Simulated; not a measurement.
# VH₂O (sextet): trial inputs and their diagnosis at distance V1–O2 = 4.755 Å

3 inputs are run for VH₂O (sextet) as typed; the log has to tell whether the result can be used and what must change.

Computed with an electronic-structure code, Gaussian basis. Level: the settings change from run to run.

## (1) The geometry

The geometry derives from a PBE0/def2-TZVP stationary point (not a proven minimum). One bond is set to the value named and the two fragments are kept rigid. Outer-core shells of the metal stay frozen.

4 atoms, charge 0, spin multiplicity 6.

Atoms are counted from 1 here; the program's logs count them from 0.

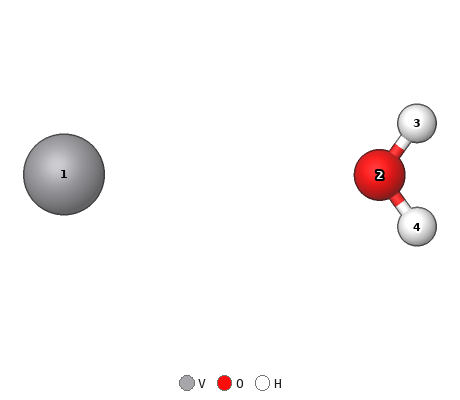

The geometry (vanadium grey, oxygen red, hydrogen white); atoms are numbered from 1 in the order of the file.

## (2) Try 1

The input, in.yaml:

```yaml
crystal:
  periodic: [false, false, false]
  atoms:
    - {symbol: V, position_ang: [0.000000, 0.000000, 3.847501]}
    - {symbol: O, position_ang: [0.000000, 0.000000, -0.907499]}
    - {symbol: H, position_ang: [0.000000, 0.780254, -1.470000]}
    - {symbol: H, position_ang: [0.000000, -0.780254, -1.470000]}
basis:
  gaussian: {orbitals: def2-SVP}
magnetization: {spin_polarized: false, initial_magnetization: 5}
correlation: {method: ccsd_t, frozen_orbitals: {V: 9}}
accuracy: high
```

The run is started by

```sh
$ dft run in.yaml --threads 1 --pin off --events-out ev --progress --plain --max-ram 2393MiB
```

Output:

```text
Functional definition: HF
  name "HF"
  cite "Fock, Z. Phys. 61, 126 (1930) doi:10.1007/BF01340294"
  parent pbe
  exchange = exact_x
  correlation = 0
Error: "frozen_orbitals" has no count for O
```

Wall time 0.03 s (1 thread of Arm Neoverse V2, shared host).

**Diagnosis.** The run was refused. The frozen-orbital counts are incomplete or too large. To mend it, leave frozen_orbitals out, or give each element a count that its core has.

## (3) Try 2

The input, in.yaml:

```yaml
crystal:
  periodic: [false, false, false]
  atoms:
    - {symbol: V, position_ang: [0.000000, 0.000000, 3.847501]}
    - {symbol: O, position_ang: [0.000000, 0.000000, -0.907499]}
    - {symbol: H, position_ang: [0.000000, 0.780254, -1.470000]}
    - {symbol: H, position_ang: [0.000000, -0.780254, -1.470000]}
basis:
  gaussian: {orbitals: STO-3G}
correlation: {method: fic_mrcisd_q, electrons: outside_noble_gas, active_space: {window: {electrons: 7, orbitals: 7}}}
accuracy: high
magnetization: {spin_polarized: true, initial_magnetization: 5}
```

The command is unchanged.

Output:

```text
Error: invalid value for `correlation.active_space`: it starts from restricted Hartree–Fock orbitals; set hamiltonian.xc: hf without magnetization.spin_polarized
```

Wall time 0.03 s (1 thread of Arm Neoverse V2, shared host).

Diagnosis: The run was refused. An active space is asked on unrestricted orbitals. Cure: drop spin_polarized: true.

## (4) Try 3

The input, in.yaml:

```yaml
crystal:
  periodic: [false, false, false]
  atoms:
    - {symbol: V, position_ang: [0.000000, 0.000000, 3.847501]}
    - {symbol: O, position_ang: [0.000000, 0.000000, -0.907499]}
    - {symbol: H, position_ang: [0.000000, 0.780254, -1.470000]}
    - {symbol: H, position_ang: [0.000000, -0.780254, -1.470000]}
basis:
  gaussian: {orbitals: STO-3G}
magnetization: {spin_polarized: false, initial_magnetization: 5}
correlation: {active_space: {window: {electrons: 9, orbitals: 9}}}
multiplicity: 3
output: {forces: true}
```

The command is unchanged.

Output:

```text
Error: YAML parse error: error: line 12 column 1: unknown field `multiplicity`, expected one of crystal, accuracy, basis, kpoints, hamiltonian, magnetization, projection, total_charge, correlation, batch, efield, external_charges, scf, relax, neb, saddle, md, ramp, phonons, dielectric, real_time, elastic, magnetic_configurations, gw, evaluate, workflow, output, checkpoint, execution
  --> <input>:12:1
   |
10 | magnetization: {spin_polarized: false, initial_magnetization: 5}
11 | correlation: {active_space: {window: {electrons: 9, orbitals: 9}}…
12 | multiplicity: 3
   | ^ unknown field `multiplicity`, expected one of crystal, accuracy, basis, kpoints, hamiltonian, magnetization, projection, total_charge, correlation, batch, efield, external_charges, scf, relax, neb, saddle, md, ramp, phonons, dielectric, real_time, elastic, magnetic_configurations, gw, evaluate, workflow, output, checkpoint, execution
13 | output: {forces: true}
   |
```

It took 0.03 s on 1 thread of Arm Neoverse V2, shared host.

Diagnosis: The run was refused. The input holds a key that the program doesn't read here. Fix: remove it or spell it as the reference does.

## (5) How the runs ended

```
try                     level    ended                                                     cause    time
  1  CCSD(T) on ROHF/def2-SVP  refused     the frozen-orbital counts are incomplete or too large  0.03 s
  2      MRCISD+Q(7,7)/STO-3G  refused         an active space is asked on unrestricted orbitals  0.03 s
  3        CASSCF(9,9)/STO-3G  refused  the input holds a key that the program doesn't read here  0.03 s
```

3 refused.
